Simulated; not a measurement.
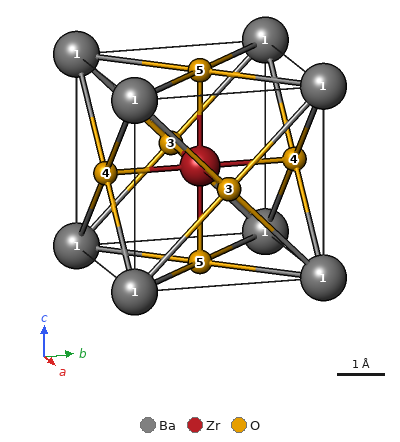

Figure 1. The structure as given in the input (ball-and-stick view of the cell of the calculation, seen slightly off an axis; atoms are numbered from 1 in the order of the input). An atom can appear more than once, as a periodic image.

**BaZrO3: geometry relaxation**

The run: geometry relaxation of BaZrO3 (Pm-3m, 5 atoms in the cell). Method and program: DFT PBE, scalar-relativistic, plane waves, PAW, no spin polarisation.

The structure derives from an entry of the Crystallography Open Database. It belongs to a series of runs on one base structure; here: cell and atoms relaxed tightly for response. Figures and captions count atoms from 1; the log counts them from 0 in places.

### The input
```yaml
crystal:
  lattice:
    - [4.2271626325, 0.0, 0.0]
    - [0.0, 4.2271626325, 0.0]
    - [0.0, 0.0, 4.2271626325]
  atoms:
    - { symbol: Ba, position: [0.0, 0.0, 0.0] }
    - { symbol: Zr, position: [0.5, 0.5, 0.5] }
    - { symbol: O, position: [0.0, 0.5, 0.5] }
    - { symbol: O, position: [0.5, 0.0, 0.5] }
    - { symbol: O, position: [0.5, 0.5, 0.0] }
basis:
  ecutwfc: 420
kpoints:
  mp_grid: { grid: [6, 6, 6] }
hamiltonian:
  xc: pbe
scf:
  occupations: { method: fixed }
output:
  forces: true
  stress: true
  eigenvalues: true
  write_density: true
  write_potential: true
  elf: true
  volumetric_format: npy
relax:
  adjacent_minimum: "off"
  f_tol: 0.001
  max_steps: 60
  cell: { stress_tol: 0.01 }
```

Hardware: 2 threads of Intel Xeon @ 2.50GHz (Skylake/Cascade Lake), 32 GiB of memory available, shared host.

Run as:
```bash
dft run input.yaml --threads 2 --pin off --max-ram 6144MiB --backend cpu --events-out ev --progress --plain --runs-dir out
```

### The program's output
```
Engine: dft, x86_64-unknown-linux-gnu
Pseudopotentials: kind: paw
Pseudopotential: Ba, paw, valence charge 10, recommended cutoff 420 eV (normal), Ba.paw
Pseudopotential: Zr, paw, valence charge 12, recommended cutoff 420 eV (normal), Zr.paw
Pseudopotential: O, paw, valence charge 6, recommended cutoff 420 eV (normal), O.paw
Functional definition: PBE
  parameter kappa = 0.804
  parameter beta = 0.06672455060314922
  exchange = pbe_x(kappa = kappa, mu = beta*pi^2/3)
  correlation = pbe_c(beta = beta)
Crystal: 5 atoms, lattice volume = 75.535 Å³
Basis set: ecut = 420 eV, 1419 PW (Γ), exchange–correlation on 60×60×60 points (8 copies of the dense FFT grid, shifted against one another)
Bands: 25, of which v1, the nominal top of the filled ones, is band 20 counted from 1 (19 counted from 0)
Symmetry: 48 space group operations
Space group: Pm-3m (ITA 221), of the structure as read, at distance tolerance 4.2e-5 Å
k-points: 20 of 216
Non-local potential: Ba, projectors of the file, l = 0: 3, l = 1: 2, l = 2: 2, l = 3: 2
Non-local potential: Zr, projectors of the file, l = 0: 3, l = 1: 2, l = 2: 2, l = 3: 2
Non-local potential: O, projectors of the file, l = 0: 2, l = 1: 2, l = 2: 1
PAW form: soft (Blöchl's): semilocal exchange-correlation on the pseudo side does not see the compensation charge
PAW one-centre angular grid: Ba, 194 points (default); XC on 64 Gauss nodes
PAW one-centre angular grid: Zr, 590 points (default); XC on 64 Gauss nodes
PAW one-centre angular grid: O, 110 points (default); XC on 64 Gauss nodes
Initial density: superposition of atomic densities (neutral atoms: chi_scale 0, normalization atom), corrected by the library's trained network
Initial wavefunctions: pseudopotential atomic-orbital guess
Functional: x = pbe(κ = 0.804, μ = 0.2195149727645171), c = pbe(β = 0.06672455060314922)
SCF iter   1: F=—  HF=-11844.694451 eV  |F-HF|=—  |Δ(HF+E_count)|=         —  Δρ=7.81e-4  dr2=1.83e-4  ethr=1.77e-3  ⟨swp⟩=4.3  Hψ=2149  notcnv=0  defer=43
preconditioner: auto → Resta (q_TF=auto, 2.454 Å⁻¹)  ε∞=3.7  [insulator: Δε(μ)=3.168 eV  Ē_g=16.030 eV  n_scr=18 (ndim 8)  ℏωp=26.3 eV  f_vac=0.000  ε∞_Penn≈3.7]
SCF iter   2: F=—  HF=-11844.694440 eV  |F-HF|=—  |Δ(HF+E_count)|=   1.09e-5  Δρ=3.81e-4  dr2=3.97e-5  ethr=4.56e-7  ⟨swp⟩=2.7  Hψ=1126  notcnv=0  defer=55
SCF iter   3: F=—  HF=-11844.694520 eV  |F-HF|=—  |Δ(HF+E_count)|=   8.01e-5  Δρ=2.23e-4  dr2=2.83e-5  ethr=9.93e-8  ⟨swp⟩=2.0  Hψ=805  notcnv=0  defer=48
SCF iter   4: F=—  HF=-11844.694515 eV  |F-HF|=—  |Δ(HF+E_count)|=   4.92e-6  Δρ=6.18e-5  dr2=8.39e-7  ethr=7.07e-8  ⟨swp⟩=2.0  Hψ=720  notcnv=0  defer=46
SCF iter   5: F=—  HF=-11844.694519 eV  |F-HF|=—  |Δ(HF+E_count)|=   3.24e-6  Δρ=1.63e-5  dr2=1.28e-7  ethr=2.10e-9  ⟨swp⟩=2.1  Hψ=836  notcnv=0  defer=48
SCF iter   6: F=-11844.694519 eV  HF=-11844.694519 eV  |F-HF|=1.16e-8  |Δ(HF+E_count)|=   8.38e-8  Δρ=4.25e-6  dr2=1.56e-8  ethr=2.50e-10  ⟨swp⟩=14.8  Hψ=4311  notcnv=0
SCF 1 converged in 6 iterations: F = -11844.694519 eV  dr2 = 1.56e-8
  greatest PAW one-centre occupation: 0.995 electrons in one spin orbital (limit 2), on the Zr atom at site 1 (counted from 0), in its partial waves of l = 0
relax step   1: F+E_penalty+E_count = -11844.69451859 eV  Δ(F+E_penalty+E_count) = +0.000e0 eV  max|allowed force component| = 2.892e-29 eV/Å  Δτ_max = 0.0000 Å  P = +0.006 GPa  Ω = 75.535 Å³  (6 SCF iters, dr2 threshold 1.00e-7 eV, accepted)
Initial density: handed on by an earlier stage of this run
Initial wavefunctions: pseudopotential atomic-orbital guess (no wavefunctions were taken with the density)
iter 1 solved again at ethr=1.72e-7 eV; its pass at ethr=3.10e-3 eV (dr2=6.88e-5 eV) is discarded
SCF iter   1: F=—  HF=-11844.694553 eV  |F-HF|=—  |Δ(HF+E_count)|=         —  Δρ=1.62e-5  dr2=5.49e-8  ethr=1.72e-7  ⟨swp⟩=3.0  Hψ=3330  notcnv=0  defer=56
preconditioner: auto → Resta (q_TF=auto, 2.454 Å⁻¹)  ε∞=3.7  [insulator: Δε(μ)=3.180 eV  Ē_g=16.032 eV  n_scr=18 (ndim 8)  ℏωp=26.3 eV  f_vac=0.000  ε∞_Penn≈3.7]
SCF iter   2: F=—  HF=-11844.694519 eV  |F-HF|=—  |Δ(HF+E_count)|=   3.40e-5  Δρ=7.16e-6  dr2=9.47e-9  ethr=1.37e-10  ⟨swp⟩=3.0  Hψ=1248  notcnv=0  defer=43
SCF iter   3: F=—  HF=-11844.694519 eV  |F-HF|=—  |Δ(HF+E_count)|=   4.96e-9  Δρ=4.86e-6  dr2=4.56e-9  ethr=2.37e-11  ⟨swp⟩=1.1  Hψ=483  notcnv=0  defer=43
SCF iter   4: F=—  HF=-11844.694519 eV  |F-HF|=—  |Δ(HF+E_count)|=   3.89e-9  Δρ=1.84e-6  dr2=8.27e-10  ethr=1.14e-11  ⟨swp⟩=2.0  Hψ=852  notcnv=0  defer=43
SCF iter   5: F=—  HF=-11844.694519 eV  |F-HF|=—  |Δ(HF+E_count)|=  3.67e-10  Δρ=9.99e-7  dr2=1.83e-10  ethr=2.07e-12  ⟨swp⟩=2.4  Hψ=708  notcnv=0  defer=43
SCF iter   6: F=—  HF=-11844.694519 eV  |F-HF|=—  |Δ(HF+E_count)|=  1.27e-10  Δρ=5.71e-7  dr2=5.72e-11  ethr=1.00e-12  ⟨swp⟩=1.0  Hψ=480  notcnv=0  defer=43
SCF iter   7: F=—  HF=-11844.694519 eV  |F-HF|=—  |Δ(HF+E_count)|=  6.55e-11  Δρ=1.46e-7  dr2=3.99e-12  ethr=1.00e-12  ⟨swp⟩=1.0  Hψ=480  notcnv=0  defer=43
SCF iter   8: F=-11844.694519 eV  HF=-11844.694519 eV  |F-HF|=3.64e-12  |Δ(HF+E_count)|=    0.00e0  Δρ=4.82e-8  dr2=4.00e-13  ethr=1.00e-12  ⟨swp⟩=11.9  Hψ=3074  notcnv=0
SCF 2 converged in 8 iterations: F = -11844.694519 eV  dr2 = 4.00e-13
relax step   2: F+E_penalty+E_count = -11844.69451860 eV  Δ(F+E_penalty+E_count) = -8.860e-9 eV  max|allowed force component| = 1.470e-29 eV/Å  Δτ_max = 0.0000 Å  P = +0.006 GPa  Ω = 75.535 Å³  stress off target by 5.86e-3 GPa  SCF on the basis re-selected at this cell (its energy is not comparable with the rows above)  (8 SCF iters)
```

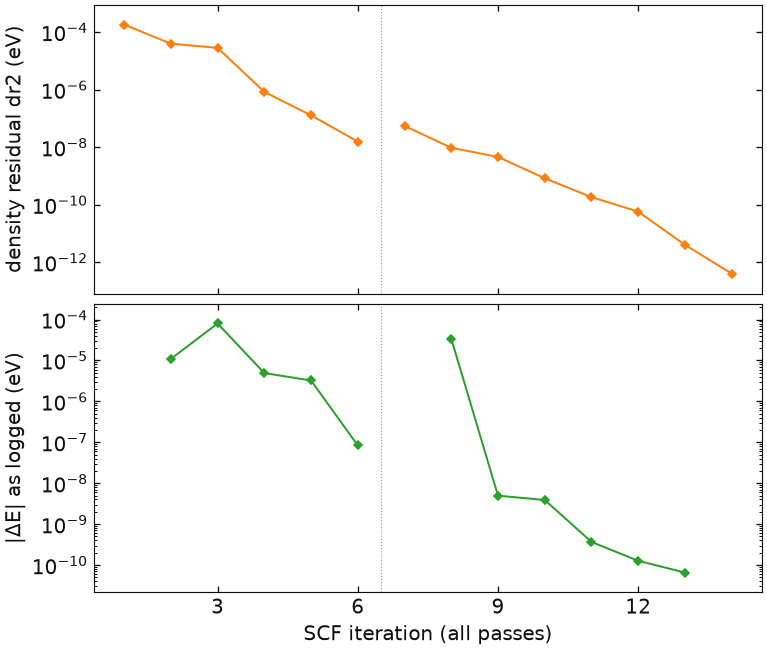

Figure 2. Convergence of the self-consistent field: density residual dr2 and size of the energy change against the SCF iteration. The dotted lines part the SCF passes of the relaxation: geometry steps, rejected trials and re-solves on a re-selected basis. The passes take 6 and 8 iterations.

```
basis re-selected at this cell: Δ(F+E_penalty+E_count) = -8.860e-9 eV, ΔP = +0.000 GPa vs the last step (what re-selecting the basis moved, of the pressure what is left beyond the Pulay correction that the steps carried, after the strain that the cell walked since its last selection, with what the two solves' SCF thresholds leave and, on support functions, any second-order correction that the steps lacked; it is no measure of the basis error at this ecutwfc). This SCF's stress stands 5.86e-3 GPa from its target on what of the cell is left free (relax.cell.stress_tol is 1.00e-2 GPa) and its largest allowed force component is 1.47e-29 eV/Å (relax.f_tol is 1.00e-3 eV/Å): within both
SCF converged after 8 iterations
Free energy (F): -11844.694519 eV
Harris-Foulkes:  -11844.694519 eV  (|F-HF|=3.64e-12)
Internal energy: -11844.694519 eV  (E = F + TS)
E sigma→0 (E₀):  -11844.694519 eV
Fermi energy:    9.499395 eV
--- Per-component energies (eV) ---
  E_band       = -105.374966
  E_kinetic    = 1030.802587
  E_local      = -1968.953674  (includes V_loc(G=0)·N_el)
  E_nonlocal   = 275.797580
  E_hartree    = 696.133208
  E_xc         = -555.430110
  E_vxc        = -614.594600  (∫ρ·V_xc dr)
  E_paw        = -8652.102634  (= ΣΔE_a)
  E_vpaw       = -220.700663  (= ΣTr[D̂ρ^β])
  E_aug_tail   = 0.007393  (compensation charges beyond the density's cutoff)
  E_ewald      = -2670.948869
  E_smearing   = -0.000000  (= −TS)
  E_closure    = 0.000000  (closes the sum)
  Σ components = -11844.694519   (vs F -11844.694519, Δ=0.00e0)
--- Forces (eV/Å), atoms counted from 1 ---
  atom   1  Ba    -0.00000000     0.00000000     0.00000000
  atom   2  Zr     0.00000000    -0.00000000     0.00000000
  atom   3  O      0.00000000    -0.00000000     0.00000000
  atom   4  O      0.00000000    -0.00000000    -0.00000000
  atom   5  O      0.00000000     0.00000000     0.00000000
  max |Σ_I F_I| component: 5.40e-29 eV/Å
--- Stress (GPa, compression-positive) ---
        0.005864      -0.000000       0.000000
       -0.000000       0.005864       0.000000
        0.000000       0.000000       0.005864
  P = ⅓ Tr σ = 0.0059 GPa (0.059 kbar)
--- Band table (eV; the first three rows and the last of 20) ---
  k-point 0: bands = ["-37.6420", "-15.7728", "-15.7728", "-15.7728", "-15.7600", "-6.7956", "-6.5040", "-6.5040", "-0.8995", "-0.8995", "-0.8995", "8.0333", "8.0333", "8.0333", "8.5386", "8.5386", "8.5386", "9.2750", "9.2750", "9.2750", "12.6791", "12.6791", "12.6791", "14.2108", "14.2108"]
  k-point 1: bands = ["-37.6414", "-15.9008", "-15.7713", "-15.7713", "-15.6744", "-6.7954", "-6.4990", "-6.3386", "-0.8834", "-0.8834", "-0.8556", "7.5982", "7.9555", "7.9555", "8.3081", "8.3081", "8.3652", "8.6568", "9.1871", "9.1871", "12.7568", "13.2531", "13.2531", "14.6094", "14.6274"]
  k-point 2: bands = ["-37.6401", "-16.0372", "-15.7682", "-15.7682", "-15.6187", "-6.8841", "-6.4890", "-5.8899", "-0.8507", "-0.8507", "-0.7689", "6.4976", "7.7678", "7.7678", "7.9495", "7.9495", "7.9938", "8.0606", "9.0764", "9.0764", "12.9299", "14.4027", "14.4027", "15.4446", "15.5603"]
  k-point 19: bands = ["-37.6341", "-15.9772", "-15.9772", "-15.9772", "-15.6448", "-5.6568", "-5.6568", "-5.6568", "-1.3463", "-1.3463", "-1.3463", "5.8663", "5.8663", "6.0420", "7.0202", "7.0202", "7.0202", "9.4994", "9.4994", "9.4994", "15.4654", "15.4654", "15.4654", "16.2796", "16.2796"]
--- Relaxed structure (1 steps of the walk, 1 accepted, 1 SCFs on fresh bases) ---
  F+E_penalty+E_count = -11844.69451860 eV   max|allowed force component| = 1.470e-29 eV/Å   (the final SCF, on the basis selected at the relaxed cell)
  cell:  # Å, volume = 75.5348 Å³
    - [4.2271626325, 0.0, 0.0]
    - [0.0, 4.2271626325, 0.0]
    - [0.0, 0.0, 4.2271626325]
  atoms:
    - { symbol: Ba, position: [0.0, 0.0, 0.0] }
    - { symbol: Zr, position: [0.5, 0.5, 0.5] }
    - { symbol: O, position: [0.0, 0.5, 0.5] }
    - { symbol: O, position: [0.5, 0.0, 0.5] }
    - { symbol: O, position: [0.5, 0.5, 0.0] }
```

### Trajectory as extended XYZ (Å, eV, eV/Å), 2 frames, from step=1 to step=2
```
5
Lattice="4.2272 0.0000 0.0000 0.0000 4.2272 0.0000 0.0000 0.0000 4.2272" Properties=species:S:1:pos:R:3:forces:R:3 step=1 energy=-11844.69452 pressure_GPa=0.01
Ba    0.0000    0.0000    0.0000    0.0000   0.0000   0.0000
Zr    2.1136    2.1136    2.1136    0.0000   0.0000   0.0000
O     0.0000    2.1136    2.1136    0.0000   0.0000   0.0000
O     2.1136    0.0000    2.1136    0.0000   0.0000   0.0000
O     2.1136    2.1136    0.0000    0.0000   0.0000   0.0000
5
Lattice="4.2272 0.0000 0.0000 0.0000 4.2272 0.0000 0.0000 0.0000 4.2272" Properties=species:S:1:pos:R:3:forces:R:3 step=2 energy=-11844.69452 pressure_GPa=0.01
Ba    0.0000    0.0000    0.0000    0.0000   0.0000   0.0000
Zr    2.1136    2.1136    2.1136    0.0000   0.0000   0.0000
O     0.0000    2.1136    2.1136    0.0000   0.0000   0.0000
O     2.1136    0.0000    2.1136    0.0000   0.0000   0.0000
O     2.1136    2.1136    0.0000    0.0000   0.0000   0.0000
```

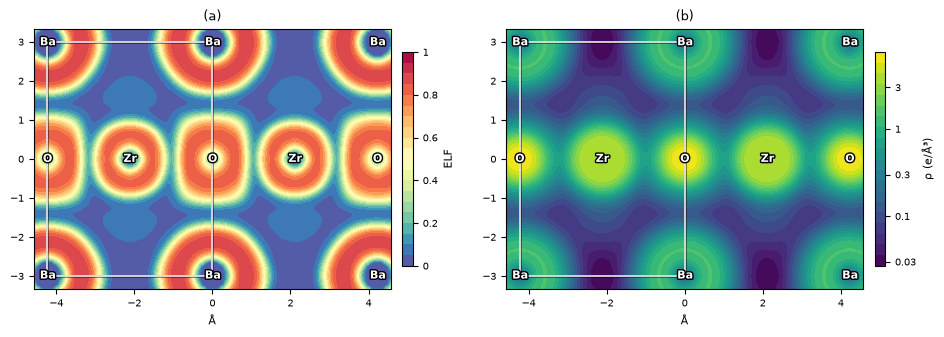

Figure 3. (a) electron localisation function; (b) valence electron density on the (011) plane of the conventional cell. The section cuts through Ba, Zr and O sites. Zr–O (2.11 Å): ρ at the midpoint is about 0.65 e/Å³; the ELF peaks at about 0.85 in the valence shell of O, 0.6 Å from its nucleus, and drops to about 0.20 between the two atoms. Away from the nuclei the density in this plane falls to 0.03 e/Å³ at its lowest. The strong features right at Ba and Zr lie inside the PAW spheres (semicore, d or f shells) and say nothing about bonding. Core electrons are frozen (PAW), so the fields are smoothed inside the atomic spheres.

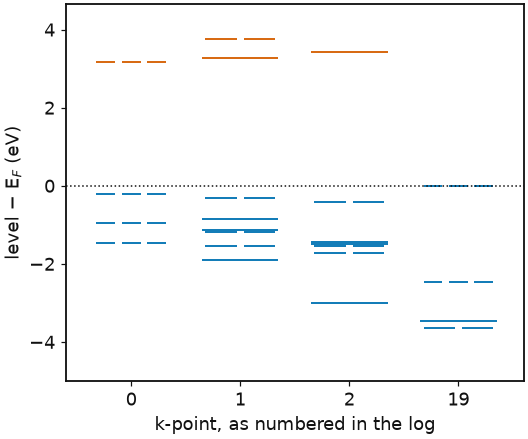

Figure 4. Kohn–Sham levels near the Fermi level (dotted) at the few k-points that the log prints; levels within 0.02 eV of each other stand side by side. Among these points the highest filled and lowest empty levels are 3.18 eV apart, which is the gap on the mesh.

### Summary

- outcome: converged
- space group (tolerance 0.01 Å): Pm-3m (221)
- electrons treated: 40
- free energy: −11844.6945 eV
- Fermi energy: 9.499 eV
- gap on the k-point mesh: 3.18 eV
- pressure: 0.01 GPa
- final volume: 75.53 Å³
- largest force (length of the vector) at the end: under 0.001 eV/Å
- final cell: a = 4.227 Å, b = 4.227 Å, c = 4.227 Å, α = 90.00°, β = 90.00°, γ = 90.00°
- wall time: 3.1 s (CPU time 5.8 s)
- peak memory: 0.45 GiB
